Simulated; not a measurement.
# HfGeTe: one candidate structure, part 2 of 4

Aim: relax HfGeTe from this start, structure reported for this formula (P4/nmm, No. 129), and see where it ends.

DFT PBE, scalar-relativistic, plane waves, PAW. Earlier steps stand in the parts before.

### Step 3. Rough relaxation on the coarse mesh

The input, input.yaml:

```yaml
crystal:
  lattice:
    - [3.87, 0.0, 0.0]
    - [0.0, 3.87, 0.0]
    - [0.0, 0.0, 8.5]
  atoms:
    - { symbol: Hf, position: [0.0, 0.5, 0.241] }
    - { symbol: Hf, position: [0.5, 0.0, 0.759] }
    - { symbol: Ge, position: [0.0, 0.0, 0.0] }
    - { symbol: Ge, position: [0.5, 0.5, 0.0] }
    - { symbol: Te, position: [0.0, 0.5, 0.62] }
    - { symbol: Te, position: [0.5, 0.0, 0.38] }
basis:
  ecutwfc: 420
kpoints:
  mp_grid: { grid: [4, 4, 2] }
hamiltonian:
  xc: pbe
scf:
  occupations: { method: gaussian, width: 0.1 }
  lower_state_search: "off"
output:
  forces: true
  stress: true
  eigenvalues: true
relax:
  adjacent_minimum: "off"
  f_tol: 0.04
  max_steps: 70
  cell: { stress_tol: 0.4 }
```

Started as:

```
dft run input.yaml --threads 1 --pin off --max-ram 2560MiB --backend cpu --events-out ev --progress --plain --runs-dir out
```

Log:

```text
Warning: RAYON_NUM_THREADS=1 ignored (pool sized by the plan → 1); use --threads N
Engine: dft, x86_64-unknown-linux-gnu
Pseudopotentials: kind: paw
Pseudopotential: Hf, paw, valence charge 26, recommended cutoff 420 eV (normal), Hf.paw
Pseudopotential: Ge, paw, valence charge 14, recommended cutoff 420 eV (normal), Ge.paw
Pseudopotential: Te, paw, valence charge 16, recommended cutoff 420 eV (normal), Te.paw
Functional definition: PBE
  parameter kappa = 0.804
  parameter beta = 0.06672455060314922
  exchange = pbe_x(kappa = kappa, mu = beta*pi^2/3)
  correlation = pbe_c(beta = beta)
Crystal: 6 atoms, lattice volume = 127.304 Å³
Basis set: ecut = 420 eV, 2493 PW (Γ), exchange–correlation on 54×54×120 points (8 copies of the dense FFT grid, shifted against one another)
Bands: 68, of which v1, the nominal top of the filled ones, is band 56 counted from 1 (55 counted from 0)
Symmetry: 16 space group operations
Space group: P4/nmm (ITA 129), of the structure as read, at distance tolerance 5.0e-5 Å
k-points: 12 of 32
Non-local potential: Hf, projectors of the file, l = 0: 3, l = 1: 2, l = 2: 2, l = 3: 3
Non-local potential: Ge, projectors of the file, l = 0: 2, l = 1: 2, l = 2: 3, l = 3: 1
Non-local potential: Te, projectors of the file, l = 0: 2, l = 1: 2, l = 2: 2, l = 3: 2
PAW form: soft (Blöchl's): semilocal exchange-correlation on the pseudo side does not see the compensation charge
PAW one-centre angular grid: Hf, 590 points (default); XC on 64 Gauss nodes
PAW one-centre angular grid: Ge, 590 points (default); XC on 64 Gauss nodes
PAW one-centre angular grid: Te, 590 points (default); XC on 64 Gauss nodes
Initial density: superposition of atomic densities (neutral atoms: chi_scale 0, normalization atom), corrected by the library's trained network
Initial wavefunctions: pseudopotential atomic-orbital guess
Functional: x = pbe(κ = 0.804, μ = 0.2195149727645171), c = pbe(β = 0.06672455060314922)
SCF iter   1: F=—  HF=-53996.518281 eV  |F-HF|=—  |Δ(HF+E_count)|=         —  Δρ=3.38e-3  dr2=9.46e-3  ethr=1.77e-3  ⟨swp⟩=5.6  Hψ=2760  notcnv=0
preconditioner: auto → Resta (q_TF=auto, 2.671 Å⁻¹)  ε∞=4.2  [insulator: Δε(μ)=0.540 eV  Ē_g=16.005 eV  σ=0.100 eV  W_gap=1.00  n_scr=38 (ndim 8)  ℏωp=28.7 eV  f_vac=0.000  D(μ)=0.00/eV (n_scr^D=0)  ε∞_Penn≈4.2]
SCF iter   2: F=—  HF=-53996.520025 eV  |F-HF|=—  |Δ(HF+E_count)|=   1.74e-3  Δρ=2.01e-3  dr2=3.24e-3  ethr=8.45e-6  ⟨swp⟩=2.0  Hψ=1405  notcnv=0
SCF iter   3: F=—  HF=-53996.521437 eV  |F-HF|=—  |Δ(HF+E_count)|=   1.41e-3  Δρ=1.90e-4  dr2=3.47e-5  ethr=2.89e-6  ⟨swp⟩=2.0  Hψ=1210  notcnv=0
SCF iter   4: F=—  HF=-53996.521426 eV  |F-HF|=—  |Δ(HF+E_count)|=   1.04e-5  Δρ=1.10e-4  dr2=1.28e-5  ethr=3.10e-8  ⟨swp⟩=2.2  Hψ=1432  notcnv=0
SCF iter   5: F=—  HF=-53996.521423 eV  |F-HF|=—  |Δ(HF+E_count)|=   2.90e-6  Δρ=4.13e-5  dr2=1.64e-6  ethr=1.14e-8  ⟨swp⟩=2.0  Hψ=1427  notcnv=0
SCF iter   6: F=—  HF=-53996.521423 eV  |F-HF|=—  |Δ(HF+E_count)|=   2.19e-8  Δρ=1.54e-5  dr2=2.43e-7  ethr=1.47e-9  ⟨swp⟩=2.0  Hψ=1066  notcnv=0
SCF iter   7: F=-53996.521423 eV  HF=-53996.521423 eV  |F-HF|=1.59e-9  |Δ(HF+E_count)|=   7.07e-8  Δρ=4.35e-6  dr2=1.90e-8  ethr=8.93e-11  ⟨swp⟩=8.2  Hψ=3457  notcnv=0
SCF 1 converged in 7 iterations: F = -53996.521423 eV  dr2 = 1.90e-8
relax step   1: F+E_penalty+E_count = -53996.52142344 eV  Δ(F+E_penalty+E_count) = +0.000e0 eV  max|allowed force component| = 6.894e-1 eV/Å  Δτ_max = 0.0000 Å  P = +2.420 GPa  Ω = 127.304 Å³  (7 SCF iters, dr2 threshold 1.00e-7 eV, accepted)
Crystal: 6 atoms, lattice volume = 133.113 Å³
Basis set: ecut = 420 eV, 2629 PW (Γ), exchange–correlation on 54×54×120 points (8 copies of the dense FFT grid, shifted against one another)
Initial density: handed on by an earlier stage of this run
Initial wavefunctions: those handed on with the density
iter 1 solved again at ethr=1.37e-3 eV; its pass at ethr=3.10e-3 eV (dr2=1.54e0 eV) is discarded
SCF iter   1: F=—  HF=-53996.683017 eV  |F-HF|=—  |Δ(HF+E_count)|=         —  Δρ=1.36e-2  dr2=1.55e0  ethr=1.37e-3  ⟨swp⟩=1.2  Hψ=3646  notcnv=0
preconditioner: auto → Kerker (q_TF=auto, 2.651 Å⁻¹)  [metal: Δε(μ)=0.036 eV  Ē_g=15.735 eV  σ=0.100 eV  W_gap=0.20  n_scr=38 (ndim 8)  ℏωp=28.1 eV  f_vac=0.000  D(μ)=1.67/eV (n_scr^D=4)]
SCF iter   2: F=—  HF=-53996.570846 eV  |F-HF|=—  |Δ(HF+E_count)|=   1.12e-1  Δρ=8.32e-3  dr2=8.34e-1  ethr=1.37e-3  ⟨swp⟩=2.0  Hψ=956  notcnv=0
SCF iter   3: F=—  HF=-53996.449086 eV  |F-HF|=—  |Δ(HF+E_count)|=   1.22e-1  Δρ=2.70e-3  dr2=5.32e-2  ethr=7.45e-4  ⟨swp⟩=3.0  Hψ=1173  notcnv=0
SCF iter   4: F=—  HF=-53996.444388 eV  |F-HF|=—  |Δ(HF+E_count)|=   4.70e-3  Δρ=1.75e-3  dr2=6.55e-3  ethr=4.75e-5  ⟨swp⟩=2.0  Hψ=1343  notcnv=0
SCF iter   5: F=—  HF=-53996.440615 eV  |F-HF|=—  |Δ(HF+E_count)|=   3.77e-3  Δρ=8.75e-4  dr2=1.46e-3  ethr=5.85e-6  ⟨swp⟩=2.0  Hψ=1431  notcnv=0
SCF iter   6: F=—  HF=-53996.440649 eV  |F-HF|=—  |Δ(HF+E_count)|=   3.42e-5  Δρ=3.52e-4  dr2=2.69e-4  ethr=1.31e-6  ⟨swp⟩=2.0  Hψ=1214  notcnv=0
SCF iter   7: F=—  HF=-53996.440584 eV  |F-HF|=—  |Δ(HF+E_count)|=   6.50e-5  Δρ=1.78e-4  dr2=5.16e-5  ethr=2.40e-7  ⟨swp⟩=2.0  Hψ=1232  notcnv=0
SCF iter   8: F=—  HF=-53996.440590 eV  |F-HF|=—  |Δ(HF+E_count)|=   6.42e-6  Δρ=6.61e-5  dr2=7.08e-6  ethr=4.60e-8  ⟨swp⟩=2.7  Hψ=1216  notcnv=0
SCF iter   9: F=-53996.440592 eV  HF=-53996.440592 eV  |F-HF|=2.32e-8  |Δ(HF+E_count)|=   2.29e-6  Δρ=1.81e-5  dr2=5.57e-7  ethr=5.36e-10  ⟨swp⟩=8.4  Hψ=4073  notcnv=0
SCF 2 converged in 9 iterations: F = -53996.440592 eV  dr2 = 5.57e-7
relax step   2: F+E_penalty+E_count = -53996.44059244 eV  Δ(F+E_penalty+E_count) = +8.083e-2 eV  max|allowed force component| = 1.065e0 eV/Å  Δτ_max = 0.1358 Å  P = -2.242 GPa  Ω = 133.113 Å³  energy of the carried Pulay correction = -1.328e-3 eV  (9 SCF iters, dr2 threshold 6.00e-7 eV, rejected (line search))
Crystal: 6 atoms, lattice volume = 130.663 Å³
Basis set: ecut = 420 eV, 2581 PW (Γ), exchange–correlation on 54×54×120 points (8 copies of the dense FFT grid, shifted against one another)
iter 1 solved again at ethr=4.54e-4 eV; its pass at ethr=3.10e-3 eV (dr2=5.08e-1 eV) is discarded
SCF iter   1: F=—  HF=-53996.651771 eV  |F-HF|=—  |Δ(HF+E_count)|=         —  Δρ=8.01e-3  dr2=5.12e-1  ethr=4.54e-4  ⟨swp⟩=1.0  Hψ=3615  notcnv=0
preconditioner: auto → Resta (q_TF=auto, 2.659 Å⁻¹)  ε∞=4.1  [insulator: Δε(μ)=0.224 eV  Ē_g=15.982 eV  σ=0.100 eV  W_gap=0.89  n_scr=38 (ndim 8)  ℏωp=28.3 eV  f_vac=0.000  D(μ)=0.21/eV (n_scr^D=0)  ε∞_Penn≈4.1]
SCF iter   2: F=—  HF=-53996.579060 eV  |F-HF|=—  |Δ(HF+E_count)|=   7.27e-2  Δρ=3.28e-3  dr2=5.24e-2  ethr=4.54e-4  ⟨swp⟩=2.2  Hψ=1056  notcnv=0
SCF iter   3: F=—  HF=-53996.570917 eV  |F-HF|=—  |Δ(HF+E_count)|=   8.14e-3  Δρ=9.99e-4  dr2=1.42e-3  ethr=4.68e-5  ⟨swp⟩=2.0  Hψ=1053  notcnv=0  defer=36
SCF iter   4: F=—  HF=-53996.570723 eV  |F-HF|=—  |Δ(HF+E_count)|=   1.93e-4  Δρ=2.38e-4  dr2=5.46e-5  ethr=1.27e-6  ⟨swp⟩=2.0  Hψ=1244  notcnv=0  defer=36
SCF iter   5: F=—  HF=-53996.570724 eV  |F-HF|=—  |Δ(HF+E_count)|=   7.77e-7  Δρ=9.06e-5  dr2=9.25e-6  ethr=4.87e-8  ⟨swp⟩=2.0  Hψ=1225  notcnv=0  defer=36
SCF iter   6: F=—  HF=-53996.570710 eV  |F-HF|=—  |Δ(HF+E_count)|=   1.45e-5  Δρ=4.06e-5  dr2=1.50e-6  ethr=8.26e-9  ⟨swp⟩=2.0  Hψ=1427  notcnv=0  defer=36
SCF iter   7: F=—  HF=-53996.570709 eV  |F-HF|=—  |Δ(HF+E_count)|=   3.06e-7  Δρ=1.05e-5  dr2=1.30e-7  ethr=1.34e-9  ⟨swp⟩=2.0  Hψ=1425  notcnv=0  defer=36
SCF iter   8: F=—  HF=-53996.570709 eV  |F-HF|=—  |Δ(HF+E_count)|=   6.30e-8  Δρ=4.04e-6  dr2=2.11e-8  ethr=1.16e-10  ⟨swp⟩=2.0  Hψ=1283  notcnv=0  defer=36
SCF iter   9: F=-53996.570709 eV  HF=-53996.570709 eV  |F-HF|=3.64e-10  |Δ(HF+E_count)|=   1.71e-8  Δρ=1.33e-6  dr2=2.41e-9  ethr=3.43e-12  ⟨swp⟩=9.1  Hψ=3554  notcnv=0
SCF 3 converged in 9 iterations: F = -53996.570709 eV  dr2 = 2.41e-9
relax step   3: F+E_penalty+E_count = -53996.57070940 eV  Δ(F+E_penalty+E_count) = -4.929e-2 eV  max|allowed force component| = 9.711e-2 eV/Å  Δτ_max = 0.0548 Å  P = -0.603 GPa  Ω = 130.663 Å³  energy of the carried Pulay correction = -7.754e-4 eV  (9 SCF iters, accepted)
Crystal: 6 atoms, lattice volume = 129.797 Å³
iter 1 solved again at ethr=3.44e-6 eV; its pass at ethr=3.10e-3 eV (dr2=3.85e-3 eV) is discarded
SCF iter   1: F=—  HF=-53996.573572 eV  |F-HF|=—  |Δ(HF+E_count)|=         —  Δρ=8.16e-4  dr2=3.70e-3  ethr=3.44e-6  ⟨swp⟩=2.1  Hψ=3307  notcnv=0
preconditioner: auto → Resta (q_TF=auto, 2.662 Å⁻¹)  ε∞=4.2  [insulator: Δε(μ)=0.281 eV  Ē_g=15.939 eV  σ=0.100 eV  W_gap=0.94  n_scr=38 (ndim 8)  ℏωp=28.4 eV  f_vac=0.000  D(μ)=0.19/eV (n_scr^D=0)  ε∞_Penn≈4.2]
SCF iter   2: F=—  HF=-53996.573013 eV  |F-HF|=—  |Δ(HF+E_count)|=   5.60e-4  Δρ=4.29e-4  dr2=7.84e-4  ethr=3.30e-6  ⟨swp⟩=1.8  Hψ=842  notcnv=0
SCF iter   3: F=—  HF=-53996.572847 eV  |F-HF|=—  |Δ(HF+E_count)|=   1.65e-4  Δρ=8.85e-5  dr2=2.28e-5  ethr=7.00e-7  ⟨swp⟩=2.0  Hψ=904  notcnv=0
SCF iter   4: F=—  HF=-53996.572878 eV  |F-HF|=—  |Δ(HF+E_count)|=   3.05e-5  Δρ=5.52e-5  dr2=2.37e-6  ethr=2.04e-8  ⟨swp⟩=2.0  Hψ=1489  notcnv=0
iter 5 did not close the SCF: its close was put off for the readings that it lacked (scf_convergence_deferred on its scf_iter line)
SCF iter   5: F=-53996.572876 eV  HF=-53996.572876 eV  |F-HF|=9.04e-8  |Δ(HF+E_count)|=   2.20e-6  Δρ=2.04e-5  dr2=3.94e-7  ethr=2.12e-9  ⟨swp⟩=2.0  Hψ=1462  notcnv=0
SCF iter   6: F=-53996.572876 eV  HF=-53996.572876 eV  |F-HF|=1.51e-8  |Δ(HF+E_count)|=   1.45e-7  Δρ=4.02e-6  dr2=1.91e-8  ethr=3.51e-10  ⟨swp⟩=2.9  Hψ=2841  notcnv=0
SCF 4 converged in 6 iterations: F = -53996.572876 eV  dr2 = 1.91e-8
relax step   4: F+E_penalty+E_count = -53996.57287592 eV  Δ(F+E_penalty+E_count) = -2.167e-3 eV  max|allowed force component| = 3.158e-2 eV/Å  Δτ_max = 0.0049 Å  P = +0.071 GPa  Ω = 129.797 Å³  energy of the carried Pulay correction = -5.774e-4 eV  (6 SCF iters, dr2 threshold 6.00e-7 eV, accepted)
Initial wavefunctions: pseudopotential atomic-orbital guess (no wavefunctions were taken with the density)
iter 1 solved again at ethr=5.01e-8 eV; its pass at ethr=3.10e-3 eV (dr2=5.61e-5 eV) is discarded
SCF iter   1: F=—  HF=-53996.571287 eV  |F-HF|=—  |Δ(HF+E_count)|=         —  Δρ=5.44e-4  dr2=8.15e-6  ethr=5.01e-8  ⟨swp⟩=4.0  Hψ=5106  notcnv=0
preconditioner: auto → Resta (q_TF=auto, 2.662 Å⁻¹)  ε∞=4.2  [insulator: Δε(μ)=0.271 eV  Ē_g=15.937 eV  σ=0.100 eV  W_gap=0.93  n_scr=38 (ndim 8)  ℏωp=28.4 eV  f_vac=0.000  D(μ)=0.22/eV (n_scr^D=0)  ε∞_Penn≈4.2]
SCF iter   2: F=—  HF=-53996.572914 eV  |F-HF|=—  |Δ(HF+E_count)|=   1.63e-3  Δρ=2.75e-4  dr2=2.11e-6  ethr=7.28e-9  ⟨swp⟩=2.9  Hψ=1323  notcnv=0
SCF iter   3: F=—  HF=-53996.573452 eV  |F-HF|=—  |Δ(HF+E_count)|=   5.38e-4  Δρ=3.04e-5  dr2=6.51e-8  ethr=1.88e-9  ⟨swp⟩=2.0  Hψ=1113  notcnv=0
iter 4 did not close the SCF: its close was put off for the readings that it lacked (scf_convergence_deferred on its scf_iter line)
SCF iter   4: F=-53996.573458 eV  HF=-53996.573458 eV  |F-HF|=1.53e-8  |Δ(HF+E_count)|=   6.16e-6  Δρ=1.83e-6  dr2=9.80e-10  ethr=5.82e-11  ⟨swp⟩=2.2  Hψ=1499  notcnv=0
iter 5 did not close the SCF: its close was put off for the readings that it lacked (scf_convergence_deferred on its scf_iter line)
SCF iter   5: F=-53996.573458 eV  HF=-53996.573458 eV  |F-HF|=0.00e0  |Δ(HF+E_count)|=   1.57e-8  Δρ=4.65e-7  dr2=2.22e-10  ethr=1.00e-12  ⟨swp⟩=2.0  Hψ=1486  notcnv=0
SCF iter   6: F=-53996.573458 eV  HF=-53996.573458 eV  |F-HF|=1.46e-11  |Δ(HF+E_count)|=  6.55e-11  Δρ=1.87e-7  dr2=4.86e-11  ethr=1.00e-12  ⟨swp⟩=2.8  Hψ=2674  notcnv=0
SCF 5 converged in 6 iterations: F = -53996.573458 eV  dr2 = 4.86e-11
relax step   5: F+E_penalty+E_count = -53996.57345845 eV  Δ(F+E_penalty+E_count) = -5.825e-4 eV  max|allowed force component| = 3.157e-2 eV/Å  Δτ_max = 0.0000 Å  P = +0.071 GPa  Ω = 129.797 Å³  stress off target by 8.34e-2 GPa  SCF on the basis re-selected at this cell (its energy is not comparable with the rows above)  (6 SCF iters)
basis re-selected at this cell: Δ(F+E_penalty+E_count) = -5.825e-4 eV, ΔP = -0.001 GPa vs the last step (what re-selecting the basis moved, of the pressure what is left beyond the Pulay correction that the steps carried, after the strain that the cell walked since its last selection, with what the two solves' SCF thresholds leave and, on support functions, any second-order correction that the steps lacked; it is no measure of the basis error at this ecutwfc). This SCF's stress stands 8.34e-2 GPa from its target on what of the cell is left free (relax.cell.stress_tol is 4.00e-1 GPa) and its largest allowed force component is 3.16e-2 eV/Å (relax.f_tol is 4.00e-2 eV/Å): within both
SCF converged after 6 iterations
Free energy (F): -53996.573458 eV
Harris-Foulkes:  -53996.573458 eV  (|F-HF|=1.46e-11)
Internal energy: -53996.572371 eV  (E = F + TS)
E sigma→0 (E₀):  -53996.572915 eV
Entropy (-TS):   -0.001088 eV (-0.181 meV/atom)
Fermi energy:    15.377812 eV
--- Per-component energies (eV) ---
  E_band       = -619.571276
  E_kinetic    = 1430.701170
  E_local      = -17508.633293  (includes V_loc(G=0)·N_el)
  E_nonlocal   = -2273.522476
  E_hartree    = 8568.404231
  E_xc         = -1001.102633
  E_vxc        = -872.326263  (∫ρ·V_xc dr)
  E_paw        = -27216.841843  (= ΣΔE_a)
  E_vpaw       = 1467.400468  (= ΣTr[D̂ρ^β])
  E_aug_tail   = 0.000314  (compensation charges beyond the density's cutoff)
  E_ewald      = -15995.577840
  E_smearing   = -0.001088  (= −TS)
  E_closure    = -0.000000  (closes the sum)
  Σ components = -53996.573458   (vs F -53996.573458, Δ=0.00e0)
--- Forces (eV/Å), atoms counted from 1 ---
  atom   1  Hf     0.00000000     0.00000000    -0.03090644
  atom   2  Hf    -0.00000000     0.00000000     0.03090644
  atom   3  Ge    -0.00000000     0.00000000     0.00000000
  atom   4  Ge    -0.00000000     0.00000000    -0.00000000
  atom   5  Te     0.00000000     0.00000000    -0.03157369
  atom   6  Te    -0.00000000     0.00000000     0.03157369
  max |Σ_I F_I| component: 6.06e-28 eV/Å
--- Stress (GPa, compression-positive) ---
        0.083381      -0.000000       0.000000
       -0.000000       0.083381       0.000000
        0.000000       0.000000       0.045110
  P = ⅓ Tr σ = 0.0706 GPa (0.706 kbar)
--- Band table (eV; the first three rows and the last of 12) ---
  k-point 0: bands = ["-47.2179", "-47.2179", "-21.7771", "-21.7652", "-21.7632", "-21.7632", "-21.7630", "-21.7585", "-21.7569", "-21.7479", "-21.7479", "-21.7476", "-15.8891", "-15.8891", "-15.8881", "-15.8881", "-15.8213", "-15.8085", "-8.8660", "-8.7960", "-8.6875", "-8.6870", "-8.6870", "-8.6649", "-8.6274", "-8.6274", "-8.5928", "-8.5848", "1.8907", "2.7650", "2.7650", "2.7650", "2.7650", "2.7938", "2.7996", "2.8021", "2.8096", "2.8099", "2.8156", "2.8162", "2.8162", "2.8182", "2.8182", "3.9132", "4.3285", "10.6456", "10.8681", "10.9935", "12.2425", "12.2425", "13.0338", "13.0338", "13.5225", "14.4844", "14.4844", "15.1238", "15.4918", "15.7656", "16.8447", "16.9753", "17.0948", "17.0948", "18.4418", "19.8021", "19.8946", "20.1307", "20.1307", "20.6581"]
  k-point 1: bands = ["-47.2179", "-47.2179", "-21.7771", "-21.7652", "-21.7632", "-21.7632", "-21.7630", "-21.7585", "-21.7569", "-21.7479", "-21.7479", "-21.7476", "-15.8892", "-15.8892", "-15.8880", "-15.8880", "-15.8160", "-15.8138", "-8.8660", "-8.7960", "-8.6875", "-8.6870", "-8.6870", "-8.6649", "-8.6274", "-8.6274", "-8.5928", "-8.5848", "2.0091", "2.7649", "2.7649", "2.7651", "2.7651", "2.7898", "2.8000", "2.8017", "2.8097", "2.8098", "2.8162", "2.8167", "2.8167", "2.8177", "2.8177", "3.3185", "4.9299", "9.5523", "11.0104", "12.2848", "12.2848", "12.9273", "12.9273", "13.1499", "13.3306", "13.3639", "14.5630", "14.5630", "15.9282", "16.0399", "16.9058", "16.9115", "17.2895", "17.2895", "18.0882", "19.0686", "19.5803", "19.5885", "19.5885", "19.9746"]
  k-point 2: bands = ["-47.2174", "-47.2174", "-21.7786", "-21.7706", "-21.7634", "-21.7601", "-21.7569", "-21.7568", "-21.7557", "-21.7499", "-21.7480", "-21.7479", "-15.9175", "-15.9169", "-15.8846", "-15.8840", "-15.8167", "-15.8077", "-8.8283", "-8.7744", "-8.6821", "-8.6787", "-8.6783", "-8.6701", "-8.6369", "-8.6365", "-8.6349", "-8.5978", "2.4104", "2.7567", "2.7682", "2.7682", "2.7706", "2.8011", "2.8035", "2.8037", "2.8080", "2.8082", "2.8141", "2.8143", "2.8167", "2.8177", "2.8181", "4.1046", "4.8262", "8.7783", "9.5212", "10.9456", "12.0644", "12.4054", "12.7865", "13.4198", "13.6301", "13.8939", "14.4542", "15.0681", "16.2872", "16.3686", "16.6286", "17.2472", "17.3328", "18.1967", "18.4483", "18.4663", "19.7883", "19.9623", "20.5554", "20.9727"]
  k-point 11: bands = ["-47.2160", "-47.2160", "-21.7743", "-21.7743", "-21.7668", "-21.7668", "-21.7521", "-21.7521", "-21.7488", "-21.7488", "-21.7477", "-21.7477", "-15.9351", "-15.9351", "-15.9346", "-15.9346", "-15.8014", "-15.8014", "-8.7764", "-8.7764", "-8.7199", "-8.7199", "-8.6943", "-8.6943", "-8.6223", "-8.6223", "-8.5906", "-8.5906", "2.7660", "2.7660", "2.7661", "2.7661", "2.7831", "2.7831", "2.8097", "2.8097", "2.8114", "2.8114", "2.8146", "2.8146", "2.8166", "2.8166", "4.0857", "4.0857", "7.5628", "7.5628", "9.6154", "9.6154", "10.0040", "10.0040", "12.1681", "12.1681", "12.6579", "12.6579", "13.4909", "13.4909", "16.5578", "16.5578", "17.8694", "17.8694", "18.2757", "18.2757", "19.1846", "19.1846", "20.2812", "20.2812", "20.3100", "20.3100"]
--- Relaxed structure (4 steps of the walk, 3 accepted, 1 SCFs on fresh bases) ---
  F+E_penalty+E_count = -53996.57345845 eV   max|allowed force component| = 3.157e-2 eV/Å   (the final SCF, on the basis selected at the relaxed cell)
  cell:  # Å, volume = 129.7974 Å³
    - [3.9107076146876056, 5.926493649845324e-34, 0.0]
    - [5.926493649845324e-34, 3.9107076146876056, 0.0]
    - [0.0, 0.0, 8.487022281601567]
  atoms:
    - { symbol: Hf, position: [5.7023119585108555e-36, 0.49999999999999994, 0.24687407365485003] }
    - { symbol: Hf, position: [0.49999999999999994, -1.9439699858559864e-36, 0.75312592634515] }
    - { symbol: Ge, position: [-3.628743973597827e-36, 4.276733968883154e-36, 2.7189599214878626e-34] }
    - { symbol: Ge, position: [0.49999999999999994, 0.49999999999999994, 9.063199738292876e-35] }
    - { symbol: Te, position: [-6.739095950967406e-36, 0.49999999999999994, 0.6208557650817677] }
    - { symbol: Te, position: [0.49999999999999994, -3.887939971712144e-37, 0.3791442349182325] }
```

It took 32 s on 1 thread of Intel Xeon Platinum 8259CL at 2.50GHz (Skylake/Cascade Lake), shared host; peak memory 0.58 GiB.

Step by step:

```
step  E - E(step 1) (eV/cell)  largest force component (eV/Å)  pressure (GPa)  volume (Å³)
   1                   0.0000                          0.6894            2.42       127.30
   2                   0.0808                          1.0649           -2.24       133.11
   3                  -0.0493                          0.0971           -0.60       130.66
   4                  -0.0515                          0.0316            0.07       129.80
   5                  -0.0520                          0.0316            0.07       129.80
```

Step 1 is the start. Step 5 repeats the geometry before it on a plane-wave basis chosen anew for that cell, so its energy need not be comparable with the rows above. Step 2 was tried and not accepted.

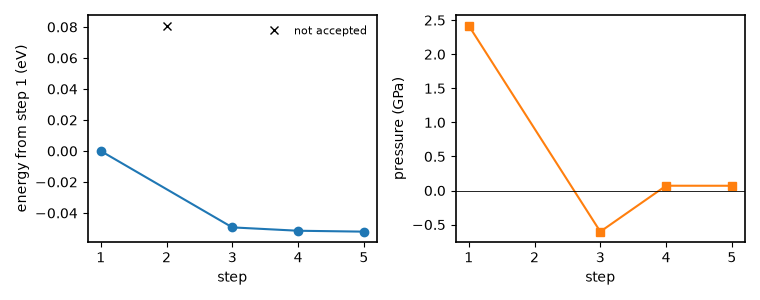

Energy and pressure along the relaxation.

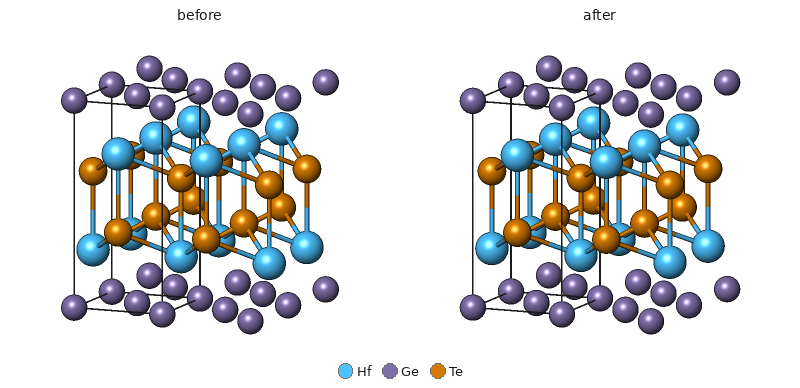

Before and after, at one scale. The change is too small to see at this scale.

|  | before | after | change |
| --- | --- | --- | --- |
| a (Å) | 3.870 | 3.911 | +1.1 % |
| b (Å) | 3.870 | 3.911 | +1.1 % |
| c (Å) | 8.500 | 8.487 | -0.2 % |
| volume (Å³/atom) | 21.22 | 21.63 | +2.0 % |
| shortest distance (Å) | 2.737 | 2.765 | +1.1 % |
| space group (0.01 Å) | P4/nmm | P4/nmm | same |

Forces and stress were held to the start's 16 operations: a distortion of lower symmetry was not tested.

(Continued in part 3 of 4.)
